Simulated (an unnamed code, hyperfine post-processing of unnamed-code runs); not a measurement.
## 35Cl NMR of paramagnetic MnCl2 (Scacchite)

How far does Mn shift the 35Cl resonances of MnCl2 (Scacchite) at 298 K?

Main program and level: unnamed code; DFT, PBEsol+U, plane-wave PAW, default files (PAW set soft_2), collinear spin, scalar-relativistic.

### 1. Starting point

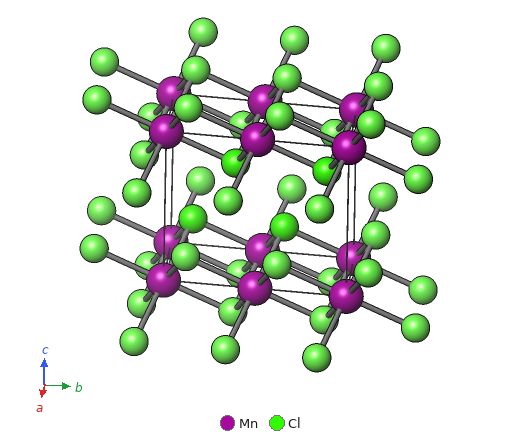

The starting structure, seen slightly off an axis (manganese purple, chlorine green). Some periodic images of atoms are drawn too.

As a file:

```cif
data_structure
_symmetry_space_group_name_H-M 'R-3m:H'
_symmetry_Int_Tables_number 166
_cell_length_a 3.6860
_cell_length_b 3.6860
_cell_length_c 17.4700
_cell_angle_alpha 90.000
_cell_angle_beta 90.000
_cell_angle_gamma 120.000
_cell_volume 205.56
loop_
_atom_site_label
_atom_site_type_symbol
_atom_site_symmetry_multiplicity
_atom_site_Wyckoff_symbol
_atom_site_fract_x
_atom_site_fract_y
_atom_site_fract_z
_atom_site_occupancy
Mn1 Mn 3 a 0.00000 0.00000 0.00000 1
Cl1 Cl 6 c 0.66667 0.33333 0.07898 1
```

The cell is an entry of the Crystallography Open Database; it need not be the form that is stable at ambient conditions. The run's cell holds 6 atoms, a multiple of the primitive cell, so that one ion can be reversed against another. The atoms were relaxed beforehand at this level of theory at fixed cell, with all moments parallel.

### 2. Saturated spin state

With all Mn moments parallel, the spin density at each nucleus is that of the fully magnetised paramagnet. A Hubbard U holds the open shell closer to the ion than the plain functional does, which changes how much spin reaches the ligands.

input.yaml

```yaml
crystal:
  lattice:
    - [-1.843, 3.19216964, 0.0]
    - [-7.372, 0.0, 0.0]
    - [-1.843, 1.06405655, 5.82333333]
  atoms:
    - { symbol: Mn, position: [0.0, 0.0, 0.0], spin: 5.0 }
    - { symbol: Mn, position: [0.0, 0.5, 0.0], spin: 5.0 }
    - { symbol: Cl, position: [0.2543525098, 0.1271787333, 0.2369375137] }
    - { symbol: Cl, position: [0.2543525098, 0.6271787333, 0.2369375137] }
    - { symbol: Cl, position: [0.7456474902, 0.3728212667, 0.7630624863] }
    - { symbol: Cl, position: [0.7456474902, 0.8728212667, 0.7630624863] }
magnetization:
  spin_polarized: true
kpoints:
  mp_grid: { grid: [7, 7, 7] }
scf:
  lower_state_search: "off"
  occupations: { method: fermi_dirac, width: 0.02 }
hamiltonian:
  xc: pbesol
  hubbard: [{ species: Mn, l: d, u_eff: 3.9 }]
output:
  efg:
    contact_densities: true
    quadrupole_moments_barn: { Mn: 0.33, Cl: -0.08112 }
  forces: false
  write_density: true
  write_potential: true
  elf: true
  volumetric_format: npy
```

Run with:

```console
dft run input.yaml --threads 4 --pin off --max-ram 8192MiB --backend cpu --events-out ev --progress --plain --runs-dir out
```

Numbers of over 12 decimals in the logs are rounded to 6 here.

The log of the run:

```text
[a pick of lines, long numbers rounded; other set-up, energy and force rows are left out]
Functional definition: PBEsol
Crystal: 6 atoms, lattice volume = 137.039 Å³
Basis set: ecut = 420 eV, 2687 PW (Γ)
Symmetry: 8 space group operations
Magnetic group: BNS 166.97 (UNI 1327), of the structure as read, at distance tolerance 5.2e-5 Å
k-points: 100 of 343
Functional: x = pbesol(κ = 0.804, μ = 0.123457), c = pbesol(β = 0.046)
SCF iter   1: F=—  HF=-11996.473958 eV  |F-HF|=—  |Δ(HF+E_count)|=         —  Δρ=2.48e-1 (↑7.82e-2 ↓2.48e-1)  dr2=1.90e2  dr2_m=1.09e1  M=4.784 μB ∫|m|=4.993 μB  β_m=0.30  ethr=3.10e-3  ⟨swp⟩=7.7  Hψ=34377  notcnv=0  defer=3
preconditioner: auto → Kerker (q_TF=auto, 2.364 Å⁻¹)  [metal: Δε(μ)=0.001 eV  Ē_g=10.385 eV  σ=0.020 eV  W_gap=0.01  n_scr=32 (ndim 8)  ℏωp=20.6 eV  f_vac=0.059  D(μ)=14.76/eV (n_scr^D=204)]
SCF iter   2: F=—  HF=-11986.537183 eV  |F-HF|=—  |Δ(HF+E_count)|=    9.94e0  Δρ=3.54e-2 (↑3.54e-2 ↓2.50e-2)  dr2=3.51e0  dr2_m=7.12e-2  M=10.000 μB ∫|m|=10.000 μB  β_m=0.30  ethr=3.10e-3  ⟨swp⟩=4.0  Hψ=22276  notcnv=0  defer=722
preconditioner: auto → Resta (q_TF=auto, 2.364 Å⁻¹)  ε∞=4.3  [insulator: Δε(μ)=3.151 eV  Ē_g=11.344 eV  σ=0.020 eV  W_gap=1.00  n_scr=32 (ndim 8)  ℏωp=20.6 eV  f_vac=0.039  D(μ)=0.00/eV (n_scr^D=0)  ε∞_Penn≈4.3]
SCF iter   3: F=—  HF=-11985.613021 eV  |F-HF|=—  |Δ(HF+E_count)|=   9.24e-1  Δρ=1.66e-2 (↑1.66e-2 ↓1.59e-2)  dr2=1.33e0  dr2_m=1.95e-2  M=10.000 μB ∫|m|=10.000 μB  β_m=0.30  ethr=3.10e-3  ⟨swp⟩=2.1  Hψ=15991  notcnv=0  defer=809
SCF iter   4: F=—  HF=-11985.442909 eV  |F-HF|=—  |Δ(HF+E_count)|=   1.70e-1  Δρ=1.02e-2 (↑8.70e-3 ↓1.02e-2)  dr2=6.10e-1  dr2_m=1.64e-2  M=10.000 μB ∫|m|=10.000 μB  β_m=0.50  ethr=2.30e-3  ⟨swp⟩=2.0  Hψ=12556  notcnv=0  defer=817
SCF iter   5: F=—  HF=-11985.464243 eV  |F-HF|=—  |Δ(HF+E_count)|=   2.13e-2  Δρ=3.70e-3 (↑2.70e-3 ↓3.70e-3)  dr2=6.41e-2  dr2_m=1.96e-3  M=10.000 μB ∫|m|=10.000 μB  β_m=0.62  ethr=1.05e-3  ⟨swp⟩=2.8  Hψ=13099  notcnv=0  defer=817
SCF iter   6: F=—  HF=-11985.486736 eV  |F-HF|=—  |Δ(HF+E_count)|=   2.25e-2  Δρ=9.09e-4 (↑8.71e-4 ↓9.09e-4)  dr2=4.86e-3  dr2_m=8.01e-5  M=10.000 μB ∫|m|=10.000 μB  β_m=0.77  ethr=1.11e-4  ⟨swp⟩=2.6  Hψ=13982  notcnv=0  defer=818
SCF iter   7: F=—  HF=-11985.489934 eV  |F-HF|=—  |Δ(HF+E_count)|=   3.20e-3  Δρ=2.95e-4 (↑2.95e-4 ↓2.53e-4)  dr2=5.85e-4  dr2_m=6.95e-6  M=10.000 μB ∫|m|=10.000 μB  β_m=0.89  ethr=8.38e-6  ⟨swp⟩=2.3  Hψ=12119  notcnv=0  defer=818
SCF iter   8: F=—  HF=-11985.490986 eV  |F-HF|=—  |Δ(HF+E_count)|=   1.05e-3  Δρ=1.05e-4 (↑1.05e-4 ↓1.02e-4)  dr2=1.07e-4  dr2_m=1.55e-7  M=10.000 μB ∫|m|=10.000 μB  β_m=0.94  ethr=1.01e-6  ⟨swp⟩=2.0  Hψ=12616  notcnv=0  defer=818
SCF iter   9: F=—  HF=-11985.491174 eV  |F-HF|=—  |Δ(HF+E_count)|=   1.88e-4  Δρ=4.21e-5 (↑4.21e-5 ↓1.85e-5)  dr2=3.77e-6  dr2_m=3.30e-7  M=10.000 μB ∫|m|=10.000 μB  β_m=0.97  ethr=1.84e-7  ⟨swp⟩=2.0  Hψ=12050  notcnv=0  defer=818
SCF iter  10: F=—  HF=-11985.491184 eV  |F-HF|=—  |Δ(HF+E_count)|=   9.61e-6  Δρ=1.04e-5 (↑1.04e-5 ↓6.54e-6)  dr2=3.92e-7  dr2_m=1.05e-8  M=10.000 μB ∫|m|=10.000 μB  β_m=0.99  ethr=6.50e-9  ⟨swp⟩=2.0  Hψ=11967  notcnv=0  defer=818
iter 11 met the thresholds in force, and the SCF goes on: an eigenvalue changes by 0.54 meV, over its tolerance of 0.50 meV (output.eigenvalues, Limitations)
SCF iter  11: F=-11985.491185 eV  HF=-11985.491185 eV  |F-HF|=3.51e-8  |Δ(HF+E_count)|=   1.25e-6  Δρ=4.23e-6 (↑4.23e-6 ↓1.53e-6)  dr2=2.77e-8  dr2_m=3.52e-9  M=10.000 μB ∫|m|=10.000 μB  β_m=0.99  ethr=1.72e-10  ⟨swp⟩=10.5  Hψ=34596  notcnv=0
iter 12 met the thresholds in force, and the SCF goes on: an eigenvalue changes by 0.08 meV, over its tolerance of 0.06 meV (output.eigenvalues, Limitations)
SCF iter  12: F=-11985.491185 eV  HF=-11985.491185 eV  |F-HF|=4.80e-9  |Δ(HF+E_count)|=   4.72e-8  Δρ=7.17e-7 (↑7.17e-7 ↓5.44e-7)  dr2=2.83e-9  dr2_m=3.52e-11  M=10.000 μB ∫|m|=10.000 μB  β_m=1.00  ethr=4.78e-11  ⟨swp⟩=1.7  Hψ=23508  notcnv=0
SCF iter  13: F=-11985.491185 eV  HF=-11985.491185 eV  |F-HF|=7.39e-9  |Δ(HF+E_count)|=   8.88e-9  Δρ=1.35e-6 (↑1.35e-6 ↓7.01e-7)  dr2=7.44e-9  dr2_m=1.94e-10  M=10.000 μB ∫|m|=10.000 μB  ethr=4.88e-12  ⟨swp⟩=1.5  Hψ=23776  notcnv=0
SCF 1 converged in 13 iterations: F = -11985.491185 eV  dr2 = 7.44e-9
SCF converged after 13 iterations
an eigenvalue changed by more than its tolerance at an iteration that met the thresholds in force, so the SCF went on 2 times, its first undamped step at iteration 12: the last check found none over its tolerance
Magnetization: 10.0000 μB (34.0000 up, 24.0000 down)
Absolute magnetization: 10.0000 μB (∫|ρ↑−ρ↓|, with the PAW one-centre terms)
Per-site moments (μB) at R_I (Å): [(4.471989, 1.046204), (4.471989, 1.046204), (0.066606, 1.046204), (0.066606, 1.046204), (0.066606, 1.046204), (0.066606, 1.046204)]
Free energy (F): -11985.491185 eV
Fermi energy:    5.954496 eV
--- PAW observables at the nuclei: V_zz in 10²¹ V/m², potentials from the cell's mean, atoms counted from 1 ---
  atom   1  Mn V_zz =    +0.934171   η = 0.0002   by run symmetry: allowed   C_q = +7.4541 MHz
            electrostatic potential = -3023.857282 V   contact ρ = 87576.020369 e/Å³   contact ρ_s (e/Å³): all electrons -3.592404, valence +6.246751
  atom   2  Mn V_zz =    +0.934171   η = 0.0002   by run symmetry: allowed   C_q = +7.4541 MHz
            electrostatic potential = -3023.857282 V   contact ρ = 87576.020369 e/Å³   contact ρ_s (e/Å³): all electrons -3.592404, valence +6.246751
  atom   3  Cl V_zz =    -2.612390   η = 0.0004   by run symmetry: allowed   C_q = +5.1241 MHz
            electrostatic potential = -1774.222769 V   contact ρ = 24018.098317 e/Å³   contact ρ_s (e/Å³): all electrons +1.047086, valence +1.069676
  atom   4  Cl V_zz =    -2.612390   η = 0.0004   by run symmetry: allowed   C_q = +5.1241 MHz
            electrostatic potential = -1774.222769 V   contact ρ = 24018.098317 e/Å³   contact ρ_s (e/Å³): all electrons +1.047086, valence +1.069676
  atom   5  Cl V_zz =    -2.612390   η = 0.0004   by run symmetry: allowed   C_q = +5.1241 MHz
            electrostatic potential = -1774.222769 V   contact ρ = 24018.098317 e/Å³   contact ρ_s (e/Å³): all electrons +1.047086, valence +1.069676
  atom   6  Cl V_zz =    -2.612390   η = 0.0004   by run symmetry: allowed   C_q = +5.1241 MHz
            electrostatic potential = -1774.222769 V   contact ρ = 24018.098317 e/Å³   contact ρ_s (e/Å³): all electrons +1.047086, valence +1.069676
--- Band table (eV; the first three rows and the last of 200) ---
  k-point 0 ↑: bands = ["-76.2870", "-76.2868", "-45.1657", "-45.1649", "-45.1564", "-45.1517", "-45.1501", "-45.1501", "-10.6711", "-9.9408", "-9.8701", "-9.7956", "-1.0773", "-1.0591", "-0.6978", "-0.6978", "-0.5105", "-0.2842", "0.4017", "0.4017", "0.4175", "0.6152", "0.6635", "1.2960", "1.4596", "1.7346", "1.8265", "2.8172", "2.8173", "3.1653", "3.4938", "3.8208", "3.9896", "3.9896", "8.0495", "9.7100", "9.8404", "10.9891", "12.8757", "12.8758", "13.0324"]
  k-point 1 ↑: bands = ["-76.2870", "-76.2867", "-45.1657", "-45.1649", "-45.1564", "-45.1517", "-45.1501", "-45.1501", "-10.6486", "-9.9379", "-9.8721", "-9.8266", "-1.0913", "-1.0065", "-0.6954", "-0.6953", "-0.5044", "-0.2598", "0.3842", "0.4020", "0.4020", "0.6122", "0.6635", "1.2547", "1.4755", "1.7963", "1.8054", "2.7977", "2.7978", "2.9794", "3.5899", "3.8584", "4.0057", "4.0058", "8.2606", "9.6760", "9.7470", "10.8884", "12.9241", "12.9241", "12.9960"]
  k-point 2 ↑: bands = ["-76.2870", "-76.2867", "-45.1657", "-45.1649", "-45.1564", "-45.1517", "-45.1501", "-45.1501", "-10.5910", "-9.9304", "-9.9031", "-9.8775", "-1.1599", "-0.8352", "-0.6898", "-0.6898", "-0.4904", "-0.1868", "0.2900", "0.4025", "0.4025", "0.5908", "0.6637", "1.1997", "1.5401", "1.7312", "1.9513", "2.5451", "2.7556", "2.7556", "3.8026", "3.9402", "4.0403", "4.0403", "8.7487", "9.3643", "9.8215", "10.5580", "12.5693", "13.0412", "13.0412"]
  k-point 99 ↓: bands = ["-71.3307", "-71.3306", "-40.2872", "-40.2869", "-40.2847", "-40.2842", "-40.2824", "-40.2804", "-9.8809", "-9.7499", "-9.6758", "-9.6160", "0.3003", "0.4022", "0.6086", "0.8406", "0.9198", "1.5631", "1.5801", "1.9708", "2.0092", "2.2237", "2.4572", "2.5793", "8.4146", "8.4312", "8.6016", "8.6858", "8.7476", "8.8491", "9.0472", "9.1146", "9.1208", "9.2624", "11.3504", "11.6688", "12.1355", "12.4933", "12.8342", "13.5533", "13.7842"]
Occupation matrices written to <dir>
```

Wall time 33 s (4 threads of Arm Neoverse V1, shared host); peak memory 1 GiB.

The cell holds 10.00 μB on 2 Mn, so S = 2.50. The contact field is B = (2μ₀/3) μB ρ_s, 7.769 T for 1 e/Å³, and A_iso = γB/(2πS) sums over all ions. The valence part leaves out the polarisation of the shells that the files keep in the core (H has none; for Li and Na most or all inner electrons count as valence):

| site | atom | atoms in cell | links to Mn | field (T) | valence part (T) | A_iso (MHz) |
| --- | --- | --- | --- | --- | --- | --- |
| Cl | 3 | 4 | bonded to 3 Mn at 2.54 Å | 8.14 | 8.31 | 13.6 |

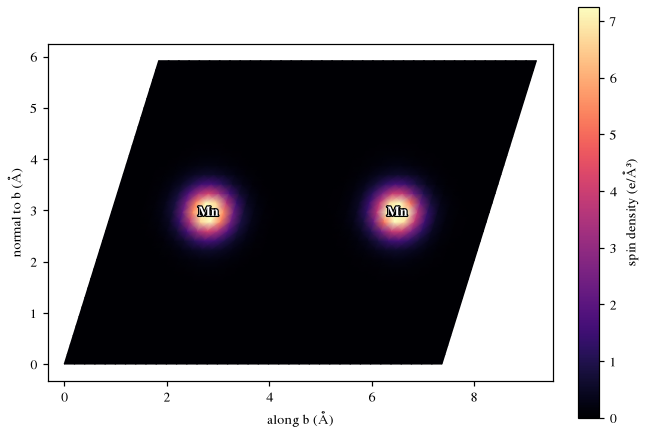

Spin density in the bc plane at fractional x = 0.000, with atoms of Mn within 0.2 Å of it. The map starts off the cell's origin, so that atoms lie inside it.

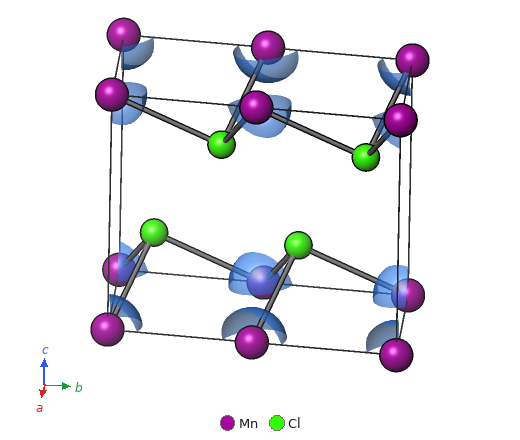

Surface of spin density = 0.58 e/Å³, which holds about 70 % of the integral of its size. Bonds to atoms that aren't drawn are left out.

### 3. One ion reversed at a time

Above the ordering point the moments are not free: their couplings set the Weiss constant, which scales every shift. Reversing one ion measures these couplings, and shows at once how much of each shift that ion sends.

input.yaml, the sections that differ from step 2:

```yaml
crystal:
  lattice:
    - [-1.843, 3.19216964, 0.0]
    - [-7.372, 0.0, 0.0]
    - [-1.843, 1.06405655, 5.82333333]
  atoms:
    - { symbol: Mn, position: [0.0, 0.0, 0.0], spin: -4.5 }
    - { symbol: Mn, position: [0.0, 0.5, 0.0], spin: 4.5 }
    - { symbol: Cl, position: [0.2543525098, 0.1271787333, 0.2369375137] }
    - { symbol: Cl, position: [0.2543525098, 0.6271787333, 0.2369375137] }
    - { symbol: Cl, position: [0.7456474902, 0.3728212667, 0.7630624863] }
    - { symbol: Cl, position: [0.7456474902, 0.8728212667, 0.7630624863] }
output:
  efg:
    contact_densities: true
    quadrupole_moments_barn: { Mn: 0.33, Cl: -0.08112 }
  forces: false
# magnetization, kpoints, scf, hamiltonian: as in step 2
```

The log of the run:

```text
[a pick of lines, long numbers rounded; other set-up, energy and force rows are left out]
[...]
atom   1  Mn V_zz =    +0.941159   η = 0.0039   by run symmetry: allowed   C_q = +7.5098 MHz
[...]
atom   2  Mn V_zz =    +0.941159   η = 0.0039   by run symmetry: allowed   C_q = +7.5098 MHz
[...]
atom   3  Cl V_zz =    -2.578366   η = 0.0399   by run symmetry: allowed   C_q = +5.0574 MHz
[...]
atom   4  Cl V_zz =    -2.578366   η = 0.0399   by run symmetry: allowed   C_q = +5.0574 MHz
[...]
atom   5  Cl V_zz =    -2.578366   η = 0.0399   by run symmetry: allowed   C_q = +5.0574 MHz
[...]
atom   6  Cl V_zz =    -2.578366   η = 0.0399   by run symmetry: allowed   C_q = +5.0574 MHz
[...]
Occupation matrices written to <dir>
```

Wall time 14 s (4 threads); peak memory 1.1 GiB; 53 s of CPU time.

The parallel state has -11985.4912 eV at zero smearing. Each flip reverses one ion with all its periodic images. It gives an energy and, by half the change of the contact field, the share of that set of ions in each shift at 298 K (ppm; atoms of one site can get unlike shares):

| atom reversed | energy (eV) | change (meV) | Cl |
| --- | --- | --- | --- |
| Mn1 | -11985.4920 | -0.8 | 14800 / 28000 |

In mean-field theory Θ = ΔE (S + 1) / (6 S k_B): Θ = -2 K. Couplings between an ion and its own images are missing, and in this cell images lie no farther than 1.2 times the shortest distance between magnetic ions, so couplings that may matter are lost and this Θ is not relied on. Θ = 0 is used for the shifts.

### 4. Other levels of theory

Spin transfer to the ligands hangs on how far the functional delocalises the open shell, so other levels show how much the fields depend on it.

Contact fields (T) with all moments parallel; times on 4 threads of Arm Neoverse V1, shared host. PBE0 ran on a 5×5×5 mesh, against 7×7×7 for the first row. Each level takes the cutoff that its files ask for.

| level | moment (μB) | time | Cl |
| --- | --- | --- | --- |
| PBEsol +U Mn 3.9 eV | 10.00 | 33 s | 8.14 |
| r2SCAN +U Mn 2.5 eV | 10.00 | 58 s | 10.00 |
| PBEsol +U Mn 3 eV | 10.00 | 32 s | 8.50 |
| PBE0 | 10.00 | 2.8 min | 9.07 |

### 5. From fields to shifts

The shift is δ = B · g μB (S + 1) / (3 k_B (T − Θ)) with g = 2; at 298 K and Θ = 0 K one tesla gives 5260 ppm. The anisotropy is a sum over point dipoles on the Mn ions, scaled alike; on atoms bound to Mn, spin in their own p shell adds an anisotropy that this leaves out.

| site | nucleus | δ_iso (ppm) | reduced anisotropy (ppm) | asymmetry |
| --- | --- | --- | --- | --- |
| Cl | 35Cl | 42800 | -508 | 0.00 |

The reduced anisotropy is δ_zz − δ_iso, with zz the principal value farthest from δ_iso. The Weiss constant adds its own doubt: exchange couplings from semilocal functionals with a U can miss even their sign, and a Θ lower by 100 K would lower every shift by 25 %.

### 6. What came out

| Property | Result |
| --- | --- |
| spin of Mn | 2.50 |
| Weiss constant, mean field (rough, not used) | -2 K |
| 35Cl contact shift at 298 K, Θ = 0 K | 42800 ppm |

**Reading.** At 298 K the Mn moments shift 35Cl on Cl by 42800 ppm, scaled with a pure Curie law. No measured Weiss constant is at hand, and the one from single flips is too rough to scale with, so the shifts are given for a pure Curie law; each 30 K of Θ would move them by about 10 %. Over the levels shown that keep the moment, the field at Cl runs from 8.14 T (PBEsol +U Mn 3.9 eV) to 10.00 T (r2SCAN +U Mn 2.5 eV). 2 further runs of this session (trial settings, or flips that did not finish) are not shown. All this holds only well above the ordering temperature and the strongest exchange, neither of which is computed. The orbital (chemical) shift and the pseudocontact shift from g anisotropy are not included. For anions bound to the magnetic ion the point-dipole anisotropy lacks the spin in their own p orbitals, and their lines are broad and relax fast. The dipole sum is for a spherical crystallite; bulk susceptibility, which broadens real lines, and quadrupolar couplings are left out.

[Logs are printed without paths, hosts, clocks, repeated set-up lines and the standing remarks that a program may print on its own settings, such as how far it seeks lower states.]

[Hosts, paths, dates, database ids (printed as entryN), source tags and the programs' standing remarks are cut or masked in the printed files.]
